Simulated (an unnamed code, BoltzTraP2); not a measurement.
# Band extrema and thermoelectric coefficients of KCl

How do electrons and holes move in KCl? Find the band edges, their curvature and the transport coefficients against doping.

Main program and level: unnamed code; DFT LDA, scalar-relativistic, plane waves, PAW.

**1. The structure**

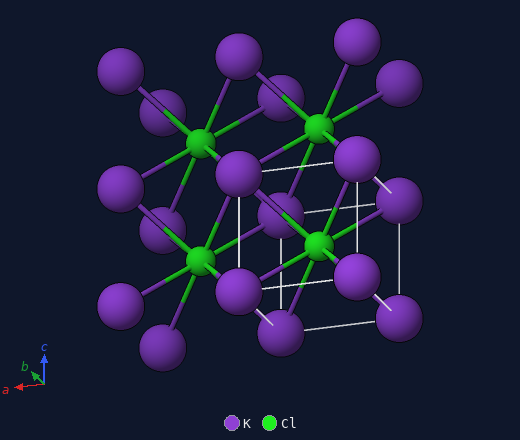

The cell as given, from a free direction (potassium purple, chlorine green). 2×1×2 cells are drawn. Some periodic images of atoms are drawn too.

**2. A first look on a coarse mesh**

A cheap first run: it tells metal from semiconductor and sets the mesh and the occupations of what follows.

File input.yaml:

```yaml
crystal:
  lattice:
    - [3.839196, 0.0, 0.0]
    - [0.0, 3.839196, 0.0]
    - [0.0, 0.0, 3.839196]
  atoms:
    - { symbol: K, position: [0.0, 0.0, 0.0] }
    - { symbol: Cl, position: [0.5, 0.5, 0.5] }
kpoints:
  mp_grid: { grid: [6, 6, 6] }
hamiltonian:
  xc: lda
scf:
  occupations: { method: gaussian, width: 0.1 }
output:
  forces: true
  stress: true
  eigenvalues: true
```

Command:

```bash
$ dft run input.yaml --threads 2 --pin off --max-ram 5120MiB --backend cpu --events-out ev --progress --plain --runs-dir out
```

Numbers of over 12 decimals in the logs are rounded to 6 here.

Output:

```text
Engine: dft, aarch64-unknown-linux-gnu
Pseudopotentials: kind: paw
Pseudopotential: K, paw, valence charge 9, recommended cutoff 420 eV (normal), K.paw
Pseudopotential: Cl, paw, valence charge 7, recommended cutoff 420 eV (normal), Cl.paw
Functional definition: SPW92
  exchange = slater_x
  correlation = pw_c
Crystal: 2 atoms, lattice volume = 56.588 Å³
Basis set: ecut = 420 eV, 1141 PW (Γ)
Bands: 12, of which v1, the nominal top of the filled ones, is band 8 counted from 1 (7 counted from 0)
Symmetry: 48 space group operations
Space group: Pm-3m (ITA 221), of the structure as read, at distance tolerance 3.8e-5 Å
k-points: 20 of 216
Non-local potential: K, projectors of the file, l = 0: 3, l = 1: 2, l = 2: 2
Non-local potential: Cl, projectors of the file, l = 0: 2, l = 1: 2, l = 2: 2
PAW form: soft (Blöchl's): semilocal exchange-correlation on the pseudo side does not see the compensation charge
PAW frozen core: K, regenerated for the run's functional, and the local potential with it (the file was generated under x = pbe(κ = 0.804, μ = 0.219515), c = pbe(β = 0.066725))
PAW frozen core: Cl, regenerated for the run's functional, and the local potential with it (the file was generated under x = pbe(κ = 0.804, μ = 0.219515), c = pbe(β = 0.066725))
PAW one-centre angular grid: K, 110 points (default); XC on 64 Gauss nodes
PAW one-centre angular grid: Cl, 110 points (default); XC on 64 Gauss nodes
Initial density: superposition of atomic densities (neutral atoms: chi_scale 0, normalization atom), corrected by the library's trained network
Initial wavefunctions: pseudopotential atomic-orbital guess
Functional: x = slater, c = lda
SCF iter   1: F=—  HF=-2544.142203 eV  |F-HF|=—  |Δ(HF+E_count)|=         —  Δρ=6.75e-3  dr2=2.73e-2  ethr=1.77e-3  ⟨swp⟩=5.7  Hψ=1469  notcnv=0
preconditioner: auto → none  [insulator: Δε(μ)=4.224 eV  Ē_g=14.818 eV  σ=0.100 eV  W_gap=1.00  n_scr=6 (ndim 8)  ℏωp=18.5 eV  f_vac=0.011  D(μ)=0.00/eV (n_scr^D=0)  ε∞_Penn≈2.6]
SCF iter   2: F=—  HF=-2544.133303 eV  |F-HF|=—  |Δ(HF+E_count)|=   8.90e-3  Δρ=3.04e-3  dr2=2.33e-3  ethr=1.71e-4  ⟨swp⟩=2.0  Hψ=454  notcnv=0
SCF iter   3: F=—  HF=-2544.132609 eV  |F-HF|=—  |Δ(HF+E_count)|=   6.94e-4  Δρ=1.21e-3  dr2=4.13e-4  ethr=1.46e-5  ⟨swp⟩=2.2  Hψ=314  notcnv=0
SCF iter   4: F=—  HF=-2544.132481 eV  |F-HF|=—  |Δ(HF+E_count)|=   1.28e-4  Δρ=7.41e-5  dr2=2.55e-6  ethr=2.58e-6  ⟨swp⟩=1.6  Hψ=326  notcnv=0
SCF iter   5: F=—  HF=-2544.132481 eV  |F-HF|=—  |Δ(HF+E_count)|=   4.94e-7  Δρ=1.53e-5  dr2=2.90e-8  ethr=1.59e-8  ⟨swp⟩=2.1  Hψ=388  notcnv=0
SCF iter   6: F=-2544.132481 eV  HF=-2544.132481 eV  |F-HF|=1.72e-9  |Δ(HF+E_count)|=   5.93e-9  Δρ=1.59e-6  dr2=2.35e-9  ethr=1.81e-10  ⟨swp⟩=2.2  Hψ=787  notcnv=0
SCF 1 converged in 6 iterations: F = -2544.132481 eV  dr2 = 2.35e-9
  greatest PAW one-centre occupation: 0.985 electrons in one spin orbital (limit 2), on the K atom at site 0 (counted from 0), in its partial waves of l = 0
SCF converged after 6 iterations
Free energy (F): -2544.132481 eV
Harris-Foulkes:  -2544.132481 eV  (|F-HF|=1.72e-9)
Internal energy: -2544.132481 eV  (E = F + TS)
E sigma→0 (E₀):  -2544.132481 eV
Fermi energy:    4.052223 eV
--- Per-component energies (eV) ---
  E_band       = -123.424383
  E_kinetic    = 414.091367
  E_local      = -762.971749  (includes V_loc(G=0)·N_el)
  E_nonlocal   = 45.420838
  E_hartree    = 246.800021
  E_xc         = -238.877842
  E_vxc        = -284.974570  (∫ρ·V_xc dr)
  E_paw        = -1367.831757  (= ΣΔE_a)
  E_vpaw       = -28.591220  (= ΣTr[D̂ρ^β])
  E_aug_tail   = 0.000096  (compensation charges beyond the density's cutoff)
  E_ewald      = -881.211446
  E_core_change = 0.447992  (= ΣΔE_core)
  E_smearing   = -0.000000  (= −TS)
  E_closure    = 0.000000  (closes the sum)
  Σ components = -2544.132481   (vs F -2544.132481, Δ=0.00e0)
--- Forces (eV/Å), atoms counted from 1 ---
  atom   1  K      0.00000000     0.00000000    -0.00000000
  atom   2  Cl    -0.00000000    -0.00000000     0.00000000
  max |Σ_I F_I| component: 1.04e-30 eV/Å
--- Stress (GPa, compression-positive) ---
       -3.149858       0.000000       0.000000
        0.000000      -3.149858       0.000000
        0.000000       0.000000      -3.149858
  P = ⅓ Tr σ = -3.1499 GPa (-31.499 kbar)
--- Band table (eV; the first three rows and the last of 20) ---
  k-point 0: bands = [... 4 lower, -9.4340, 1.6583, 1.6583, 1.6583, 6.2322, 8.1109, 8.1109, 12.2831]
  k-point 1: bands = [... 4 lower, -9.4029, 1.1475, 1.6560, 1.6560, 6.8634, 8.3367, 8.6529, 12.1778]
  k-point 2: bands = [... 4 lower, -9.3323, 0.3534, 1.6505, 1.6505, 8.1579, 8.9532, 9.6425, 12.0826]
  k-point 19: bands = [... 4 lower, -9.6151, 0.5028, 0.5028, 0.5028, 10.2729, 10.2729, 10.2729, 11.5105]
```

Run time: 0.54 s. Hardware: 2 threads of Arm Neoverse V1, shared host; peak memory 0.26 GiB.

Reading the cycles: dr2 is the Hartree energy of the density residual (eV), the measure of convergence; HF is the Harris–Foulkes estimate of the energy, which meets the free energy F at convergence.

This step gave:

- free energy: -2544.1325 eV
- pressure: -3.150 GPa
- energy per atom: -1272.0662 eV
- volume per atom: 28.29 Å³
- VBM k: 0, -0.5, -0.5
- CBM k: 0, 0, 0
- gap on the ground-state mesh: 4.362 eV
- direct gap on the ground-state mesh: 4.574 eV

The cell starts stretched (-3.1 GPa), and the mesh shows a gap of 4.36 eV.

**3. Relaxation**

Band edges move by tens of meV for each per cent of volume, so cell and ions are relaxed before anything is read from the bands.

input.yaml, the sections that differ from step 2:

```yaml
scf:
  occupations: { method: gaussian, width: 0.02 }
output:
  forces: true
  stress: true
  eigenvalues: true
  write_density: true
  write_potential: true
  elf: true
  volumetric_format: npy
relax:
  adjacent_minimum: "off"
  f_tol: 0.005
  max_steps: 80
  cell: { stress_tol: 0.05 }
# crystal, kpoints, hamiltonian: as in step 2
```

Output:

```text
[...]
Crystal: 2 atoms, lattice volume = 56.588 Å³
Basis set: ecut = 420 eV, 1141 PW (Γ)
Bands: 12, of which v1, the nominal top of the filled ones, is band 8 counted from 1 (7 counted from 0)
Symmetry: 48 space group operations
[...]
k-points: 20 of 216
[...]
SCF iter   1: F=—  HF=-2544.142318 eV  |F-HF|=—  |Δ(HF+E_count)|=         —  Δρ=6.76e-3  dr2=2.75e-2  ethr=1.77e-3  ⟨swp⟩=6.5  Hψ=1574  notcnv=0
[...]
SCF iter   6: F=-2544.132481 eV  HF=-2544.132481 eV  |F-HF|=1.73e-9  |Δ(HF+E_count)|=   6.38e-9  Δρ=1.67e-6  dr2=2.46e-9  ethr=1.65e-10  ⟨swp⟩=5.1  Hψ=1259  notcnv=0
SCF 1 converged in 6 iterations: F = -2544.132481 eV  dr2 = 2.46e-9
[...]
relax step   1: F+E_penalty+E_count = -2544.13248053 eV  Δ(F+E_penalty+E_count) = +0.000e0 eV  max|allowed force component| = 1.055e-29 eV/Å  Δτ_max = 0.0000 Å  P = -3.150 GPa  Ω = 56.588 Å³  (6 SCF iters, dr2 threshold 1.00e-7 eV, accepted)
Crystal: 2 atoms, lattice volume = 52.452 Å³
Basis set: ecut = 420 eV, 1021 PW (Γ)
[...]
iter 1 solved again at ethr=3.01e-5 eV; its pass at ethr=3.10e-3 eV (dr2=4.82e-3 eV) is discarded
[...]
SCF iter   5: F=-2544.200717 eV  HF=-2544.200717 eV  |F-HF|=2.13e-8  |Δ(HF+E_count)|=   9.86e-7  Δρ=1.25e-5  dr2=4.25e-8  ethr=1.25e-9  ⟨swp⟩=6.8  Hψ=1652  notcnv=0
SCF 2 converged in 5 iterations: F = -2544.200717 eV  dr2 = 4.25e-8
relax step   2: F+E_penalty+E_count = -2544.20071734 eV  Δ(F+E_penalty+E_count) = -6.824e-2 eV  max|allowed force component| = 1.775e-30 eV/Å  Δτ_max = 0.0000 Å  P = -2.031 GPa  Ω = 52.452 Å³  energy of the carried Pulay correction = +9.350e-5 eV  (5 SCF iters, dr2 threshold 2.00e-7 eV, accepted)
Crystal: 2 atoms, lattice volume = 46.321 Å³
Basis set: ecut = 420 eV, 925 PW (Γ)
[...]
SCF iter   6: F=-2544.224882 eV  HF=-2544.224882 eV  |F-HF|=5.34e-10  |Δ(HF+E_count)|=   1.05e-8  Δρ=2.63e-6  dr2=2.31e-9  ethr=1.25e-9  ⟨swp⟩=8.4  Hψ=1601  notcnv=0
SCF 3 converged in 6 iterations: F = -2544.224882 eV  dr2 = 2.31e-9
relax step   3: F+E_penalty+E_count = -2544.22488219 eV  Δ(F+E_penalty+E_count) = -2.416e-2 eV  max|allowed force component| = 2.827e-30 eV/Å  Δτ_max = 0.0000 Å  P = +1.180 GPa  Ω = 46.321 Å³  energy of the carried Pulay correction = +2.460e-4 eV  (6 SCF iters, dr2 threshold 2.00e-7 eV, accepted)
[...]
relax step   4: F+E_penalty+E_count = -2544.23086601 eV  Δ(F+E_penalty+E_count) = -5.984e-3 eV  max|allowed force component| = 5.670e-31 eV/Å  Δτ_max = 0.0000 Å  P = -0.190 GPa  Ω = 48.400 Å³  energy of the carried Pulay correction = +1.923e-4 eV  (5 SCF iters, dr2 threshold 2.00e-7 eV, accepted)
[...]
relax step   5: F+E_penalty+E_count = -2544.23106647 eV  Δ(F+E_penalty+E_count) = -2.005e-4 eV  max|allowed force component| = 9.368e-31 eV/Å  Δτ_max = 0.0000 Å  P = -0.009 GPa  Ω = 48.093 Å³  energy of the carried Pulay correction = +2.001e-4 eV  (4 SCF iters, dr2 threshold 9.07e-8 eV, accepted)
[...]
SCF iter   5: F=-2544.230918 eV  HF=-2544.230918 eV  |F-HF|=4.55e-13  |Δ(HF+E_count)|=  1.64e-11  Δρ=2.01e-7  dr2=4.66e-12  ethr=1.00e-12  ⟨swp⟩=5.2  Hψ=946  notcnv=0
SCF 6 converged in 5 iterations: F = -2544.230918 eV  dr2 = 4.66e-12
relax step   6: F+E_penalty+E_count = -2544.23091823 eV  Δ(F+E_penalty+E_count) = +1.482e-4 eV  max|allowed force component| = 1.397e-31 eV/Å  Δτ_max = 0.0000 Å  P = -0.010 GPa  Ω = 48.093 Å³  stress off target by 1.03e-2 GPa  SCF on the basis re-selected at this cell (its energy is not comparable with the rows above)  (5 SCF iters)
basis re-selected at this cell: Δ(F+E_penalty+E_count) = +1.482e-4 eV, ΔP = -0.001 GPa vs the last step (what re-selecting the basis moved, of the pressure what is left beyond the Pulay correction that the steps carried, after the strain that the cell walked since its last selection, with what the two solves' SCF thresholds leave and, on support functions, any second-order correction that the steps lacked; it is no measure of the basis error at this ecutwfc). The dense FFT grid was sized anew with the basis: this SCF ran on 25×25×25 points, the steps before it on 27×27×27, so part of this shift can come from that change (see relax.cell in the input reference). [rest of the remark cut]
SCF converged after 5 iterations
Free energy (F): -2544.230918 eV
[...]
Internal energy: -2544.230918 eV  (E = F + TS)
E sigma→0 (E₀):  -2544.230918 eV
Fermi energy:    5.847446 eV
[...]
--- Stress (GPa, compression-positive) ---
       -0.010299      -0.000000       0.000000
       -0.000000      -0.010299       0.000000
        0.000000       0.000000      -0.010299
  P = ⅓ Tr σ = -0.0103 GPa (-0.103 kbar)
--- Band table (eV; the first three rows and the last of 20) ---
  k-point 0: bands = [... 4 lower, -7.7559, 3.0499, 3.0499, 3.0499, 8.4065, 9.3152, 9.3152, 14.0948]
  k-point 1: bands = [... 4 lower, -7.7160, 2.3938, 3.0329, 3.0329, 9.1049, 9.5742, 10.0650, 14.0018]
  k-point 2: bands = [... 4 lower, -7.6155, 1.3844, 2.9965, 2.9965, 10.2926, 10.4755, 11.5496, 13.9781]
  k-point 19: bands = [... 4 lower, -8.0409, 1.4778, 1.4778, 1.4778, 12.2206, 12.2206, 12.2206, 13.6664]
--- Relaxed structure (5 steps of the walk, 5 accepted, 1 SCFs on fresh bases) ---
  F+E_penalty+E_count = -2544.23091823 eV   max|allowed force component| = 1.397e-31 eV/Å   (the final SCF, on the basis selected at the relaxed cell)
  cell:  # Å, volume = 48.0927 Å³
    - [3.636579, 0, 0]
    - [0, 3.636579, 0]
    - [0, 0, 3.636579]
  atoms:
    - { symbol: K, position: [0, 0, 0] }
    - { symbol: Cl, position: [0.5, 0.5, 0.5] }
```

Wall time 3.5 s (2 threads); peak memory 0.29 GiB.

Relaxation path:

```
step  energy less that of the first step (eV)  largest force component (eV/Å)  pressure (GPa)  volume (Å³)
   1                                   0.0000                          0.0000           -3.15        56.59
   2                                  -0.0682                          0.0000           -2.03        52.45
   3                                  -0.0924                          0.0000            1.18        46.32
   4                                  -0.0984                          0.0000           -0.19        48.40
   5                                  -0.0986                          0.0000           -0.01        48.09
  6*                                  -0.0984                          0.0000           -0.01        48.09
```

Relaxation steps marked * repeat the geometry before them on a plane-wave basis chosen anew for their cell, so energy and pressure can jump there.

Forces are held to the 48 operations that the run works with; a distortion that breaks them can't arise in this run.

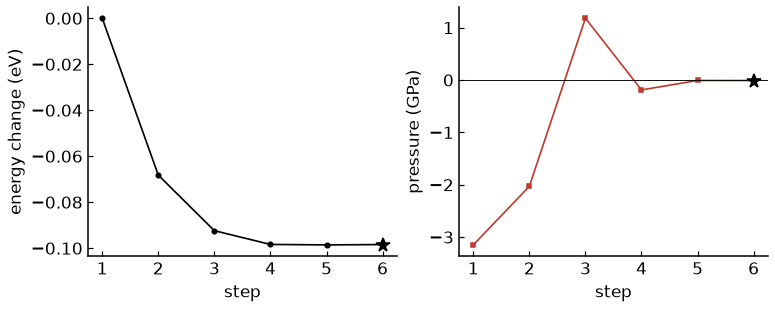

Energy and pressure along the relaxation. Stars mark steps on a basis chosen anew.

```
conventional cell, symmetrised  before  after   change
                         a (Å)   3.839  3.637   -5.3 %
                         b (Å)   3.839  3.637   -5.3 %
                         c (Å)   3.839  3.637   -5.3 %
              volume (Å³/atom)   28.29  24.05  -15.0 %
```

Final coordinates:

```xyz
2
Lattice="3.6366 0.0000 0.0000 0.0000 3.6366 0.0000 0.0000 0.0000 3.6366" Properties=species:S:1:pos:R:3 pbc="T T T"
K     0.0000    0.0000    0.0000
Cl    1.8183    1.8183    1.8183
```

This step gave:

| Quantity | Value |
| --- | --- |
| free energy | -2544.2309 eV |
| pressure | -0.01030 GPa |
| energy per atom | -1272.1155 eV |
| volume per atom | 24.05 Å³ |
| gap on the ground-state mesh | 5.118 eV |
| direct gap on the ground-state mesh | 5.357 eV |

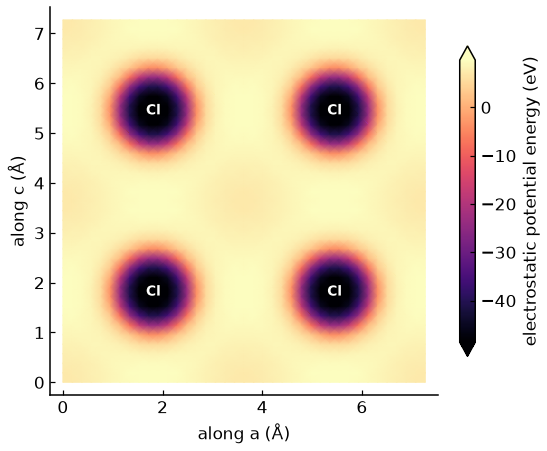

Electrostatic potential energy in the ac plane at fractional y = 0.500, with atoms of Cl within 0.2 Å of it. With pseudopotentials it is smooth inside the atoms' cores, unlike the true potential.

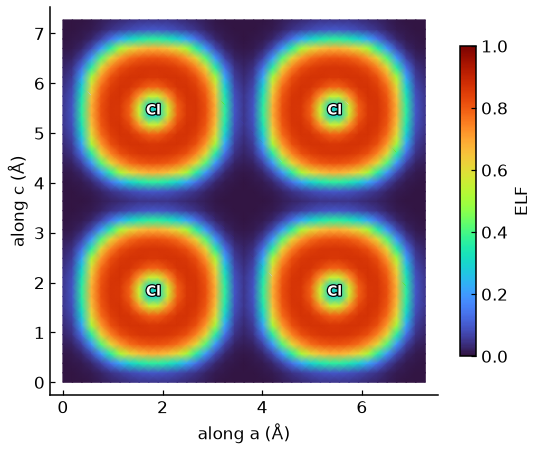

ELF in the ac plane at fractional y = 0.500, with atoms of Cl within 0.2 Å of it. It is the smooth field of the valence electrons, not physical close to the nuclei.

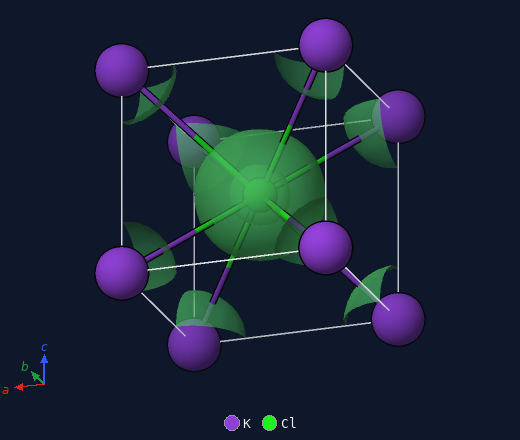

Surface of ELF = 0.8.

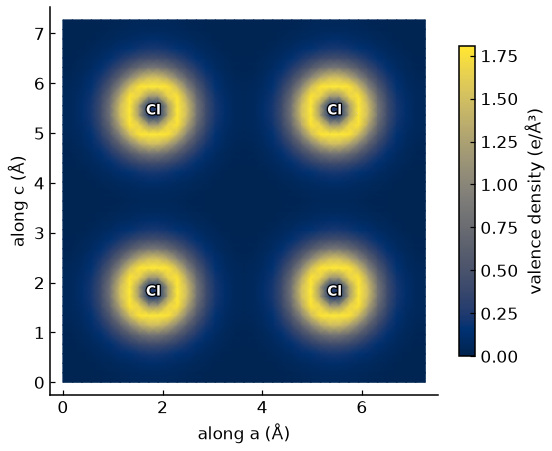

Valence density in the ac plane at fractional y = 0.500, with atoms of Cl within 0.2 Å of it. It is the smooth field of the valence electrons, not physical close to the nuclei.

**4. Relaxing the structure**

This relaxation starts from the cell in which the run before ended, with a plane-wave basis chosen for that cell.

input.yaml, the sections that differ from step 3:

```yaml
crystal:
  lattice:
    - [3.6365785285, 0.0, 0.0]
    - [0.0, 3.6365785285, 0.0]
    - [0.0, 0.0, 3.6365785285]
  atoms:
    - { symbol: K, position: [0.0, 0.0, 0.0] }
    - { symbol: Cl, position: [0.5, 0.5, 0.5] }
output:
  forces: true
  stress: true
  eigenvalues: true
# kpoints, hamiltonian, scf, relax: as in step 3
```

Output:

```text
[...]
Crystal: 2 atoms, lattice volume = 48.093 Å³
Basis set: ecut = 420 eV, 925 PW (Γ)
Bands: 12, of which v1, the nominal top of the filled ones, is band 8 counted from 1 (7 counted from 0)
Symmetry: 48 space group operations
[...]
k-points: 20 of 216
[...]
k-point 19: bands = [... 4 lower, -8.0409, 1.4778, 1.4778, 1.4778, 12.2206, 12.2206, 12.2206, 13.6664]
--- Relaxed structure (1 steps of the walk, 1 accepted, 1 SCFs on fresh bases) ---
[...]
cell:  # Å, volume = 48.0927 Å³
    - [3.6365785285, 0.0, 0.0]
    - [0.0, 3.6365785285, 0.0]
    - [0.0, 0.0, 3.6365785285]
  atoms:
    - { symbol: K, position: [0.0, 0.0, 0.0] }
    - { symbol: Cl, position: [0.5, 0.5, 0.5] }
[key lines of the parts left out:]
SCF converged after 4 iterations
Free energy (F): -2544.230918 eV
Fermi energy:    5.847446 eV
P = ⅓ Tr σ = -0.0103 GPa (-0.103 kbar)
```

Wall time 1.1 s (2 threads); peak memory 0.27 GiB; 2 s of CPU time.

Little changed from the start: no atom moved by 0.005 Å and no cell edge by 0.1 %.

**5. Tight relaxation**

The runs that follow take small differences, which need a base closer to rest than an ordinary relaxation gives.

input.yaml, the sections that differ from step 4:

```yaml
scf:
  occupations: { method: fixed }
relax:
  adjacent_minimum: "off"
  f_tol: 0.001
  max_steps: 60
  cell: { stress_tol: 0.01 }
# crystal, kpoints, hamiltonian, output: as in step 4
```

Output:

```text
[...]
Crystal: 2 atoms, lattice volume = 48.093 Å³
Basis set: ecut = 420 eV, 925 PW (Γ)
Bands: 12, of which v1, the nominal top of the filled ones, is band 8 counted from 1 (7 counted from 0)
Symmetry: 48 space group operations
[...]
k-points: 20 of 216
[...]
k-point 19: bands = [... 4 lower, -8.0385, 1.4793, 1.4793, 1.4793, 12.2237, 12.2237, 12.2237, 13.6698]
--- Relaxed structure (2 steps of the walk, 2 accepted, 1 SCFs on fresh bases) ---
[...]
cell:  # Å, volume = 48.0814 Å³
    - [3.636293, 0, 0]
    - [0, 3.636293, 0.0]
    - [0, 0, 3.636293]
  atoms:
    - { symbol: K, position: [0, 0, 0] }
    - { symbol: Cl, position: [0.5, 0.5, 0.5] }
[key lines of the parts left out:]
SCF converged after 7 iterations
Free energy (F): -2544.230919 eV
Fermi energy:    3.290625 eV
P = ⅓ Tr σ = -0.0035 GPa (-0.035 kbar)
```

Run time: 2 s. Hardware: 2 threads; peak memory 0.27 GiB; 3.3 s of CPU time.

Little changed from the start: no atom moved by 0.005 Å and no cell edge by 0.1 %.

A gap read on the k-mesh alone can miss the band edges.

This step gave:

| Quantity | Value |
| --- | --- |
| pressure | -0.003500 GPa |
| volume per atom | 24.04 Å³ |
| gap on the ground-state mesh | 5.119 eV |
| direct gap on the ground-state mesh | 5.358 eV |

[end of part 1 of 4]

[Launcher and loader lines and one remark on files are left out of these logs.]

[Logs are printed without paths, hosts, clocks, repeated set-up lines and the standing remarks that a program may print on its own settings, such as how far it seeks lower states.]

[Hosts, paths, dates, database ids (printed as entryN), source tags and the programs' standing remarks are cut or masked in the printed files.]
